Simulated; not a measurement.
Run report: Y, single-point calculation

System: Y (P6₃/mmc, 2 atoms in the cell).
Method: DFT, PBE, plane waves, PAW, no spin polarisation.

The structure derives from an entry of the Crystallography Open Database. Figures and captions count atoms from 1; the log counts them from 0 in places.

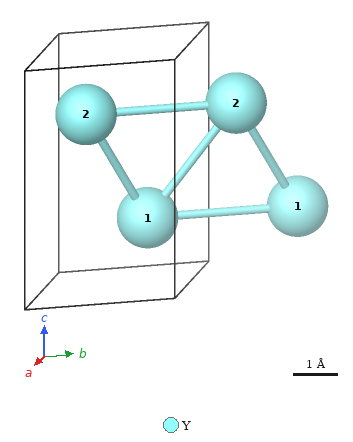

*The structure (ball-and-stick view of the cell of the calculation, repeated 1 × 2 × 1, seen slightly off an axis; atoms are numbered from 1 in the order of the input).*

Near neighbours in the crystal (not all of them lie inside the picture): Y has 12 Y at 3.55 to 3.65 Å.

Input file:
```yaml
crystal:
  lattice:
    - [3.6515816732, 0.0, 0.0]
    - [-1.8257908366, 3.162362493, 0.0]
    - [0.0, 0.0, 5.7176840483]
  atoms:
    - { symbol: "Y", position: [0.3333333333, 0.6666666667, 0.25] }
    - { symbol: "Y", position: [0.6666666667, 0.3333333333, 0.75] }
basis:
  ecutwfc: 420
kpoints:
  mp_grid: { grid: [6, 6, 4] }
  band_path:
    path:
      - [[0.0, 0.0, 0.0], [0.5, 0.0, 0.0], [0.33333333, 0.33333333, 0.0], [0.0, 0.0, 0.0], [0.0, 0.0, 0.5], [0.5, 0.0, 0.5], [0.33333333, 0.33333333, 0.5], [0.0, 0.0, 0.5]]
      - [[0.5, 0.0, 0.5], [0.5, 0.0, 0.0]]
      - [[0.33333333, 0.33333333, 0.5], [0.33333333, 0.33333333, 0.0]]
    npoints: 14
hamiltonian:
  xc: pbe
scf:
  occupations: { method: fermi_dirac, width: 0.15 }
  n_extra_bands: 6
output:
  forces: true
  stress: true
  eigenvalues: true
  populations: true
  dos: { projected: true, de: 0.02, nscf_kmesh: { grid: [9, 9, 6] } }
  bader: true
  write_density: true
  write_potential: true
  elf: true
  volumetric_format: npy
```

Machine: 1 thread of AMD EPYC (Zen 3), 64 GiB of memory available, shared host.

Launched with:
```bash
dft run input.yaml --threads 1 --pin off --max-ram 2560MiB --backend cpu --events-out ev --progress --plain --runs-dir out
```

What the program printed:
```
scf.n_extra_bands = 6 over 11 filled bands (N_el = 22.0): the run solves 17 bands
Engine: dft, x86_64-unknown-linux-gnu
Pseudopotentials: kind: paw
Pseudopotential: Y, paw, valence charge 11, recommended cutoff 420 eV (normal), Y.paw
Functional definition: PBE
  parameter kappa = 0.804
  parameter beta = 0.06672455060314922
  exchange = pbe_x(kappa = kappa, mu = beta*pi^2/3)
  correlation = pbe_c(beta = beta)
Crystal: 2 atoms, lattice volume = 66.026 Å³
Basis set: ecut = 420 eV, 1267 PW (Γ), exchange–correlation on 50×50×80 points (8 copies of the dense FFT grid, shifted against one another)
Bands: 17, of which v1, the nominal top of the filled ones, is band 11 counted from 1 (10 counted from 0)
Symmetry: 24 space group operations
Space group: P63/mmc (ITA 194), of the structure as read, at distance tolerance 4.0e-5 Å
k-points: 21 of 144
Non-local potential: Y, projectors of the file, l = 0: 3, l = 1: 2, l = 2: 2, l = 3: 1
PAW form: soft (Blöchl's): semilocal exchange-correlation on the pseudo side does not see the compensation charge
PAW one-centre angular grid: Y, 590 points (default); XC on 64 Gauss nodes
Initial density: superposition of atomic densities (neutral atoms: chi_scale 0, normalization atom), corrected by the library's trained network
Initial wavefunctions: pseudopotential atomic-orbital guess
Functional: x = pbe(κ = 0.804, μ = 0.2195149727645171), c = pbe(β = 0.06672455060314922)
SCF iter   1: F=—  HF=-7697.477578 eV  |F-HF|=—  |Δ(HF+E_count)|=         —  Δρ=1.54e-3  dr2=1.17e-3  ethr=1.77e-3  ⟨swp⟩=5.0  Hψ=1512  notcnv=0
preconditioner: auto → Kerker (q_TF=auto, 2.272 Å⁻¹)  [metal: Δε(μ)=0.124 eV  Ē_g=3.366 eV  σ=0.150 eV  W_gap=0.20  n_scr=22 (ndim 8)  ℏωp=11.2 eV  f_vac=0.000  D(μ)=3.36/eV (n_scr^D=34)]
SCF iter   2: F=—  HF=-7697.478105 eV  |F-HF|=—  |Δ(HF+E_count)|=   5.26e-4  Δρ=9.97e-4  dr2=4.75e-4  ethr=5.31e-6  ⟨swp⟩=2.1  Hψ=755  notcnv=0
SCF iter   3: F=—  HF=-7697.478476 eV  |F-HF|=—  |Δ(HF+E_count)|=   3.71e-4  Δρ=2.34e-4  dr2=4.65e-5  ethr=2.16e-6  ⟨swp⟩=2.4  Hψ=485  notcnv=0
SCF iter   4: F=—  HF=-7697.478461 eV  |F-HF|=—  |Δ(HF+E_count)|=   1.50e-5  Δρ=1.34e-4  dr2=8.89e-6  ethr=2.11e-7  ⟨swp⟩=2.2  Hψ=497  notcnv=0
iter 5 did not close the SCF: its close was put off for the readings that it lacked (scf_convergence_deferred on its scf_iter line)
SCF iter   5: F=-7697.478460 eV  HF=-7697.478460 eV  |F-HF|=4.59e-8  |Δ(HF+E_count)|=   5.33e-7  Δρ=1.09e-5  dr2=3.45e-8  ethr=4.04e-8  ⟨swp⟩=2.1  Hψ=572  notcnv=0
SCF iter   6: F=-7697.478460 eV  HF=-7697.478460 eV  |F-HF|=3.55e-9  |Δ(HF+E_count)|=   5.02e-8  Δρ=3.41e-6  dr2=5.92e-9  ethr=1.57e-10  ⟨swp⟩=4.9  Hψ=1845  notcnv=0
SCF 1 converged in 6 iterations: F = -7697.478460 eV  dr2 = 5.92e-9
  greatest PAW one-centre occupation: 0.994 electrons in one spin orbital (limit 2), on the Y atom at site 1 (counted from 0), in its partial waves of l = 0
NSCF: frozen V_eff on 129 k-points
NSCF: frozen V_eff on 48 k-points
SCF converged after 6 iterations
Free energy (F): -7697.478460 eV
Harris-Foulkes:  -7697.478460 eV  (|F-HF|=3.55e-9)
Internal energy: -7697.235017 eV  (E = F + TS)
E sigma→0 (E₀):  -7697.356739 eV
Entropy (-TS):   -0.243443 eV (-121.721 meV/atom)
Fermi energy:    9.281767 eV
--- Per-component energies (eV) ---
  E_band       = -244.992334
  E_kinetic    = 608.790586
  E_local      = -1232.538463  (includes V_loc(G=0)·N_el)
  E_nonlocal   = 100.232424
  E_hartree    = 390.936473
  E_xc         = -345.669311
  E_vxc        = -396.797037  (∫ρ·V_xc dr)
  E_paw        = -5650.714540  (= ΣΔE_a)
  E_vpaw       = -106.550340  (= ΣTr[D̂ρ^β])
  E_aug_tail   = 0.000007  (compensation charges beyond the density's cutoff)
  E_ewald      = -1568.272194
  E_smearing   = -0.243443  (= −TS)
  E_closure    = -0.000000  (closes the sum)
  Σ components = -7697.478460   (vs F -7697.478460, Δ=0.00e0)
--- Forces (eV/Å), atoms counted from 1 ---
  atom   1  Y      0.00000000    -0.00000000    -0.00000000
  atom   2  Y      0.00000000     0.00000000     0.00000000
  max |Σ_I F_I| component: 9.25e-18 eV/Å
--- Stress (GPa, compression-positive) ---
       -0.006894       0.000000       0.000000
        0.000000      -0.006894      -0.000000
        0.000000      -0.000000      -0.008624
  P = ⅓ Tr σ = -0.0075 GPa (-0.075 kbar)
--- Band table (eV; the first three rows and the last of 21) ---
  k-point 0: bands = ["-33.3826", "-33.3098", "-13.6706", "-13.1979", "-13.1979", "-13.1089", "-13.1089", "-13.0806", "4.6367", "7.4454", "10.1532", "11.0248", "11.0248", "11.3379", "11.6302", "11.6302", "12.0457"]
  k-point 1: bands = ["-33.3720", "-33.3206", "-13.5883", "-13.1850", "-13.1850", "-13.1715", "-13.1221", "-13.1221", "5.0344", "7.1094", "9.9391", "10.8775", "10.8775", "10.9641", "11.3333", "11.3333", "12.6218"]
  k-point 2: bands = ["-33.3464", "-33.3464", "-13.3842", "-13.3842", "-13.1536", "-13.1536", "-13.1536", "-13.1536", "6.0599", "6.0599", "10.2336", "10.2336", "10.9419", "10.9419", "10.9419", "10.9419", "13.5928"]
  k-point 20: bands = ["-33.3078", "-33.3078", "-13.5458", "-13.5458", "-13.4039", "-13.4039", "-13.1786", "-13.1786", "8.8983", "8.8983", "8.9135", "8.9135", "9.6804", "9.6804", "12.0197", "12.0197", "13.7715"]
--- Löwdin populations: 2 sites ---
  site symbol       q [e]
     0      Y     10.9347
     1      Y     10.9347
  spilling = 0.005936 (of n_electrons = 22.000000)
--- Bader charges: 2 sites ---
  site symbol  charge [e]  shift [e] shared [e]
     0      Y      0.0784     0.0000     0.0000
     1      Y      0.0784     0.0000     0.0000
  maxima off the nuclei: 2, with 0.1568 electrons
  on the straight line to a nucleus their density falls by 3.3e-4 of itself; PAW files or a low cutoff
  can make one that falls by little (a run on other files and one at a higher cutoff tell): if they did, read the shared
  charge, to which what the maxima have on the atom's side is counted
  estimated error of the sums over rays = 4.0e-4 e
```

Results in brief:

- outcome: converged
- space group (tolerance 0.01 Å): P6₃/mmc (194)
- electrons treated: 22
- free energy: −7697.4785 eV
- Fermi energy: 9.282 eV
- gap on the k-point mesh: none (metallic)
- pressure: −0.01 GPa
- largest force (length of the vector): under 0.001 eV/Å
- wall time: 26 s
- peak memory: 0.39 GiB

Notes:

These settings are looser than, or depart from, a standard set-up, so the numbers are not reference values for this system. Results for this metal are sensitive to the k-point mesh.
